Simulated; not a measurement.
**Molecular dynamics, with input and output: CH₅InN₂ (part 1 of 2)**

The run: molecular dynamics of CH₅InN₂, SMILES N=[C](N)[InH2]. Method and program: RKS BLYP/def2-SVP.

The geometry comes from this level: PBE0-D4/def2-TZVP. Figures and captions count atoms from 1; the log counts them from 0 in places.

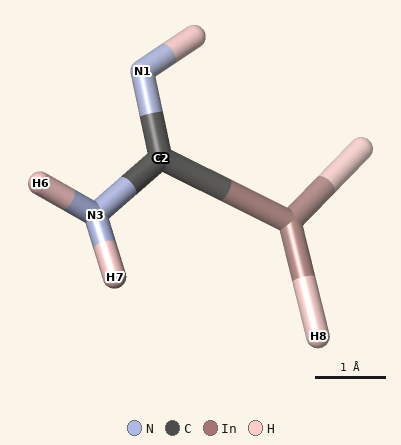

Fig. 1: The input geometry (stick view, seen at a tilt; atoms are numbered from 1 in the order of the input). Sticks mark near contacts.

## The input
```yaml
crystal:
  periodic: [false, false, false]
  atoms:
    - {symbol: N, position_ang: [-0.466617, 1.488939, -0.790049]}
    - {symbol: C, position_ang: [0.123023, 0.460439, -0.316068]}
    - {symbol: N, position_ang: [1.449885, 0.273039, -0.586887]}
    - {symbol: In, position_ang: [-0.855692, -0.991097, 0.994776]}
    - {symbol: H, position_ang: [-1.428808, 1.553830, -0.476837]}
    - {symbol: H, position_ang: [1.858816, 0.873883, -1.289622]}
    - {symbol: H, position_ang: [1.857475, -0.636633, -0.476944]}
    - {symbol: H, position_ang: [-0.083627, -2.463886, 1.466756]}
    - {symbol: H, position_ang: [-2.454455, -0.558504, 1.474874]}
basis:
  gaussian: {orbitals: def2-SVP}
hamiltonian: {xc: {name: BLYP}}
md: {timestep: 2 fs, n_steps: 20, ensemble: nve, temperature: 700, initial_velocities: maxwell_boltzmann, seed: 722}
```

Run as:
```bash
dft run in.yaml --threads 2 --pin off --events-out ev --progress --plain --max-ram 4352MiB
```

## Log
```
Functional definition: BLYP
  name "BLYP"
  cite "Becke, Phys. Rev. A 38, 3098 (1988) doi:10.1103/PhysRevA.38.3098"
  cite "Lee, Yang & Parr, Phys. Rev. B 37, 785 (1988) doi:10.1103/PhysRevB.37.785"
  parameter beta = 0.0042
  parameter a = 0.04918
  parameter b = 0.132
  parameter c = 0.2533
  parameter d = 0.349
  exchange = b88_x(beta = beta)
  correlation = lyp_c(a = a, b = b, c = c, d = d)
1108 factors; their error is unknown
mean field evaluation 1: about -9252.5372 eV, gradient 7.3e1 eV
mean field evaluation 2: about -9121.2041 eV, gradient 1.8e2 eV
mean field evaluation 4: about -9262.4866 eV, gradient 3.4e1 eV
mean field evaluation 8: about -9264.9989 eV, gradient 1.5e-1 eV
mean field evaluation 16: about -9264.9493 eV, gradient 7.1e-4 eV
mean field -9264.94926824 eV, -340.4806055996 hartree, gradient 2.5e-5 eV, S^2 0.000000; 0 other end points of the search recorded, 0 dependent functions left out
the calculation of the forces begins
reference -9264.94963551 eV, -340.4806190965 hartree; 23, 23 occupied and 70, 70 virtual orbitals, 1108 factors
md step     0: t =     0.00 fs  T =   700.0 K  F+E_penalty+E_count = -9264.94926824 eV  E_kin = 0.633374 eV  conserved = -9264.31589424 eV  (31 SCF iters)
these checks for a lower state are left out or cut short: starts, cluster_reference, orbital_swaps, neighbouring_geometries, increment
1108 factors; their error is unknown
mean field -9264.88624237 eV, -340.4782894415 hartree, gradient 1.2e-5 eV, S^2 0.000000; 0 other end points of the search recorded, 0 dependent functions left out
[... from here on the field's lines of each further geometry are left out, up to the last ...]
md step     1: t =     2.00 fs  T =   635.6 K  F+E_penalty+E_count = -9264.88624237 eV  E_kin = 0.575094 eV  conserved = -9264.31114809 eV  (29 SCF iters)
md step     2: t =     4.00 fs  T =   517.3 K  F+E_penalty+E_count = -9264.77227894 eV  E_kin = 0.468071 eV  conserved = -9264.30420774 eV  (32 SCF iters)
md step     3: t =     6.00 fs  T =   443.2 K  F+E_penalty+E_count = -9264.70619556 eV  E_kin = 0.400985 eV  conserved = -9264.30521028 eV  (32 SCF iters)
md step     4: t =     8.00 fs  T =   429.3 K  F+E_penalty+E_count = -9264.69611067 eV  E_kin = 0.388483 eV  conserved = -9264.30762756 eV  (32 SCF iters)
md step     5: t =    10.00 fs  T =   425.0 K  F+E_penalty+E_count = -9264.69218324 eV  E_kin = 0.384548 eV  conserved = -9264.30763526 eV  (31 SCF iters)
md step     6: t =    12.00 fs  T =   398.5 K  F+E_penalty+E_count = -9264.67222079 eV  E_kin = 0.360610 eV  conserved = -9264.31161101 eV  (31 SCF iters)
md step     7: t =    14.00 fs  T =   333.7 K  F+E_penalty+E_count = -9264.60897789 eV  E_kin = 0.301894 eV  conserved = -9264.30708354 eV  (32 SCF iters)
md step     8: t =    16.00 fs  T =   287.3 K  F+E_penalty+E_count = -9264.56086261 eV  E_kin = 0.259987 eV  conserved = -9264.30087580 eV  (31 SCF iters)
md step     9: t =    18.00 fs  T =   319.4 K  F+E_penalty+E_count = -9264.59707481 eV  E_kin = 0.289039 eV  conserved = -9264.30803544 eV  (32 SCF iters)
md step    10: t =    20.00 fs  T =   379.2 K  F+E_penalty+E_count = -9264.65151485 eV  E_kin = 0.343084 eV  conserved = -9264.30843062 eV  (32 SCF iters)
md step    11: t =    22.00 fs  T =   410.3 K  F+E_penalty+E_count = -9264.68517182 eV  E_kin = 0.371253 eV  conserved = -9264.31391928 eV  (32 SCF iters)
md step    12: t =    24.00 fs  T =   369.6 K  F+E_penalty+E_count = -9264.63944209 eV  E_kin = 0.334445 eV  conserved = -9264.30499719 eV  (32 SCF iters)
md step    13: t =    26.00 fs  T =   345.5 K  F+E_penalty+E_count = -9264.62248695 eV  E_kin = 0.312642 eV  conserved = -9264.30984533 eV  (32 SCF iters)
md step    14: t =    28.00 fs  T =   331.8 K  F+E_penalty+E_count = -9264.60101134 eV  E_kin = 0.300252 eV  conserved = -9264.30075885 eV  (32 SCF iters)
md step    15: t =    30.00 fs  T =   373.8 K  F+E_penalty+E_count = -9264.64862182 eV  E_kin = 0.338209 eV  conserved = -9264.31041274 eV  (32 SCF iters)
md step    16: t =    32.00 fs  T =   403.7 K  F+E_penalty+E_count = -9264.67374023 eV  E_kin = 0.365279 eV  conserved = -9264.30846084 eV  (33 SCF iters)
md step    17: t =    34.00 fs  T =   408.6 K  F+E_penalty+E_count = -9264.68004592 eV  E_kin = 0.369696 eV  conserved = -9264.31035031 eV  (32 SCF iters)
md step    18: t =    36.00 fs  T =   376.9 K  F+E_penalty+E_count = -9264.64700793 eV  E_kin = 0.341015 eV  conserved = -9264.30599244 eV  (32 SCF iters)
md step    19: t =    38.00 fs  T =   391.4 K  F+E_penalty+E_count = -9264.65418726 eV  E_kin = 0.354149 eV  conserved = -9264.30003843 eV  (32 SCF iters)
the calculation of the forces begins
reference -9264.76537717 eV, -340.4738477274 hartree; 23, 23 occupied and 70, 70 virtual orbitals, 1108 factors
1108 factors; their error is unknown
mean field evaluation 192: about -9264.7623 eV, gradient 4.5e0 eV
mean field -9264.76500710 eV, -340.4738341275 hartree, gradient 2.0e-5 eV, S^2 0.000000; 1 other end points of the search recorded, 0 dependent functions left out
the calculation of the forces begins
reference -9264.76537717 eV, -340.4738477274 hartree; 23, 23 occupied and 70, 70 virtual orbitals, 1108 factors
md step    20: t =    40.00 fs  T =   499.5 K  F+E_penalty+E_count = -9264.76500710 eV  E_kin = 0.451914 eV  conserved = -9264.31309298 eV  (32 SCF iters)
```

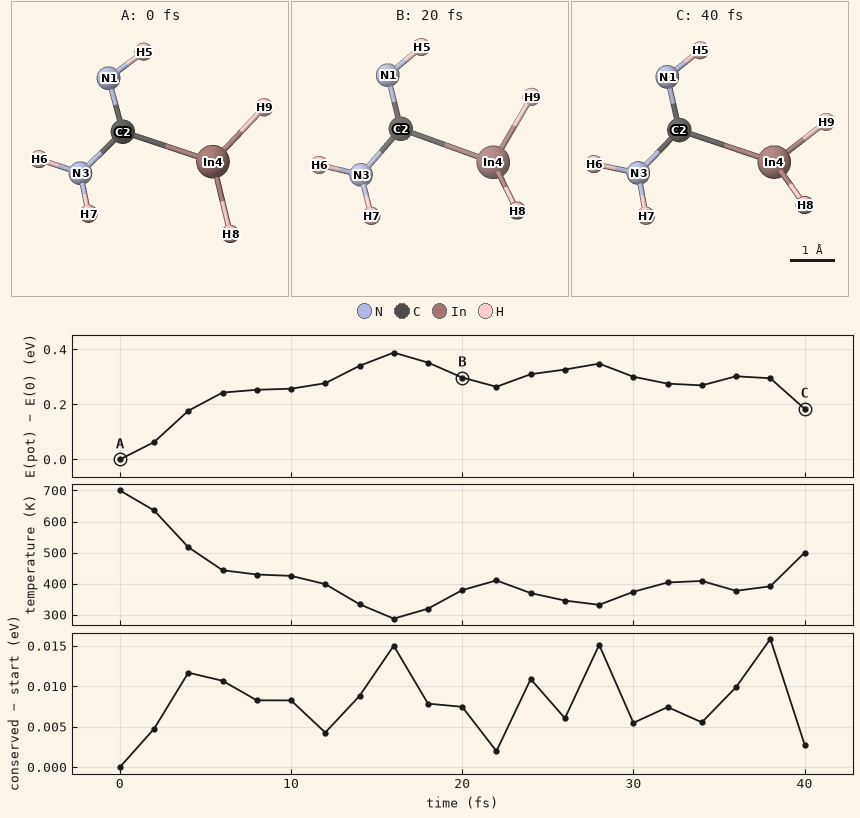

Fig. 2: Frames of the molecular dynamics (ball-and-stick, seen on its broad side) above the curves, on which the letters mark them. The trajectory kept here has 21 frames over 40 fs. The temperature starts at 700 K, ranges from 287 to 700 K and averages 390 K over the second half. The potential energy ends 0.184 eV above its first value. The conserved quantity stays within 0.016 eV. After an unweighted best fit of the last frame on the first, the root-mean-square displacement is 0.43 Å, and H8 has moved furthest (0.79 Å).

```
Total energy: -9264.76537717 eV, -340.4738477274 hartree
Atom 0 at    -0.502560     1.445512    -0.929800 Å, force    -0.697664     1.654117    -0.483564 eV/Å
Atom 1 at     0.181302     0.589242    -0.304523 Å, force     0.710109    -2.142167     0.977643 eV/Å
Atom 2 at     1.497117     0.338795    -0.576414 Å, force     1.487973     0.402498    -1.122008 eV/Å
Atom 3 at    -0.862119    -1.009350     1.007907 Å, force    -0.181085     1.087608     0.314769 eV/Å
Atom 4 at    -1.358383     1.713440    -0.425564 Å, force    -0.263609    -0.157456    -0.238859 eV/Å
Atom 5 at     2.016680     0.841660    -1.342838 Å, force    -0.850644    -0.053715     0.564353 eV/Å
Atom 6 at     2.002636    -0.511745    -0.330082 Å, force    -0.480129    -0.167138     0.373147 eV/Å
Atom 7 at    -0.962246    -2.703680     0.797433 Å, force     0.101416    -0.600320    -0.194194 eV/Å
Atom 8 at    -2.068478    -0.336887     2.162433 Å, force     0.173633    -0.023427    -0.191289 eV/Å
Dipole moment:     0.415528    -0.234668     0.012437 e Å
```

## Trajectory as extended XYZ (Å, eV, eV/Å), 21 frames, from step=0 to step=20
```
9
Properties=species:S:1:pos:R:3:forces:R:3 step=0 time_fs=0.0 energy=-9264.94927 temperature=700.0
N    -0.4666    1.4889   -0.7900   -0.1623   0.9664  -0.6215
C     0.1230    0.4604   -0.3161    0.1624  -0.3516   0.1734
N     1.4499    0.2730   -0.5869    0.2366  -0.0498   0.2870
In   -0.8557   -0.9911    0.9948   -0.0389  -0.1633   0.1512
H    -1.4288    1.5538   -0.4768   -0.6406   0.1105   0.1725
H     1.8588    0.8739   -1.2896    0.3121   0.4211  -0.4761
H     1.8575   -0.6366   -0.4769    0.3370  -0.6439   0.0755
H    -0.0836   -2.4639    1.4668    0.1356  -0.3614   0.1323
H    -2.4545   -0.5585    1.4749   -0.3419   0.0720   0.1057
9
Properties=species:S:1:pos:R:3:forces:R:3 step=1 time_fs=2.0 energy=-9264.88624 temperature=635.6
N    -0.4716    1.5004   -0.7980    0.3950  -0.1731  -0.2296
C     0.1265    0.4556   -0.3107   -0.5228   0.8137  -0.3050
N     1.4482    0.2749   -0.5839    0.6677  -1.2664   0.5547
In   -0.8542   -0.9912    0.9966    0.4227  -0.5450  -0.0833
H    -1.4504    1.5124   -0.5350   -0.6881   0.1947   0.2837
H     1.8364    0.8883   -1.3005    0.3585  -0.0470  -0.2573
H     1.7995   -0.6914   -0.4356    0.1911   0.9170  -0.3960
H    -0.1418   -2.5467    1.3635    0.0468  -0.1097   0.1039
H    -2.4118   -0.5138    1.4029   -0.8708   0.2157   0.3289
9
Properties=species:S:1:pos:R:3:forces:R:3 step=2 time_fs=4.0 energy=-9264.77228 temperature=517.3
N    -0.4755    1.5115   -0.8066   -0.4668  -1.0280   0.3397
C     0.1283    0.4534   -0.3063   -0.9315   1.6612  -0.6877
N     1.4483    0.2733   -0.5793    0.7430  -0.8496   0.1899
In   -0.8526   -0.9914    0.9984    0.4791  -0.9259  -0.1749
H    -1.4983    1.4784   -0.5823    0.5812   0.2656   0.0887
H     1.8278    0.9009   -1.3212    0.1300  -0.7178   0.3493
H     1.7488   -0.7111   -0.4094    0.4835   1.1046  -0.6021
H    -0.1982   -2.6336    1.2641   -0.0772   0.2559   0.0940
H    -2.4026   -0.4608    1.3435   -0.9413   0.2341   0.4032
9
Properties=species:S:1:pos:R:3:forces:R:3 step=3 time_fs=6.0 energy=-9264.70620 temperature=443.2
N    -0.4807    1.5196   -0.8142   -0.6563  -1.5736   0.5443
C     0.1272    0.4565   -0.3042   -0.9682   2.0829  -0.9288
N     1.4505    0.2694   -0.5742    0.0745   0.5934  -0.0019
In   -0.8508   -0.9920    1.0001    0.0251  -1.0635  -0.1887
H    -1.5239    1.4545   -0.6262    1.0257   0.3512   0.1126
H     1.8241    0.8861   -1.3286    0.1479  -0.7497   0.3778
H     1.7166   -0.6885   -0.4063    1.0159  -0.2684  -0.3989
H    -0.2575   -2.7108    1.1684   -0.1636   0.5635   0.1296
H    -2.4294   -0.3988    1.2996   -0.5009   0.0641   0.3540
9
Properties=species:S:1:pos:R:3:forces:R:3 step=4 time_fs=8.0 energy=-9264.69611 temperature=429.3
N    -0.4877    1.5235   -0.8203    0.2867  -1.6767   0.3808
C     0.1229    0.4663   -0.3050   -0.6793   1.9706  -0.9801
N     1.4529    0.2671   -0.5692   -0.5785   0.8414   0.5026
In   -0.8490   -0.9929    1.0018   -0.5812  -0.9645  -0.2207
H    -1.5103    1.4441   -0.6657    0.1600   0.3546   0.3314
H     1.8260    0.8425   -1.3215    0.4476  -0.0774  -0.3262
H     1.7234   -0.6762   -0.4184    1.0584  -0.9937  -0.1635
H    -0.3231   -2.7664    1.0777   -0.1860   0.7270   0.1920
H    -2.4753   -0.3344    1.2692    0.0723  -0.1813   0.2837
9
Properties=species:S:1:pos:R:3:forces:R:3 step=5 time_fs=10.0 energy=-9264.69218 temperature=425.0
N    -0.4939    1.5227   -0.8254    1.3444  -1.2956   0.0097
C     0.1164    0.4825   -0.3089   -0.1556   1.2795  -0.7918
N     1.4537    0.2671   -0.5627   -0.1181  -0.6999   0.8371
In   -0.8474   -0.9942    1.0034   -1.0436  -0.7268  -0.2934
H    -1.4905    1.4473   -0.6926   -1.0280   0.3039   0.5328
H     1.8451    0.7960   -1.3269    0.4635   0.3519  -0.6453
H     1.7706   -0.7019   -0.4368    0.2029   0.4315  -0.1437
H    -0.3958   -2.7942    0.9943   -0.1512   0.7313   0.2539
H    -2.5185   -0.2769    1.2497    0.4857  -0.3758   0.2406
9
Properties=species:S:1:pos:R:3:forces:R:3 step=6 time_fs=12.0 energy=-9264.67222 temperature=398.5
N    -0.4964    1.5184   -0.8305    0.3026  -0.5246  -0.3354
C     0.1095    0.5027   -0.3155    0.5346   0.0872  -0.3222
N     1.4542    0.2652   -0.5539    0.8914  -0.6237  -0.2683
In   -0.8462   -0.9957    1.0049   -1.2941  -0.4126  -0.3813
H    -1.5101    1.4621   -0.6991   -0.3190   0.3143   0.4577
H     1.8820    0.7629   -1.3569   -0.1925   0.0177   0.2601
H     1.8256   -0.7111   -0.4607   -0.5278   1.0313   0.0707
H    -0.4744   -2.7940    0.9206   -0.0798   0.5827   0.2977
H    -2.5431   -0.2339    1.2394    0.6847  -0.4723   0.2209
```

Time and hardware: the run behind this (9 atoms in its input) took 37 s (wall time) on 2 threads of Arm Neoverse V1. The host was shared, and the program was a development build.
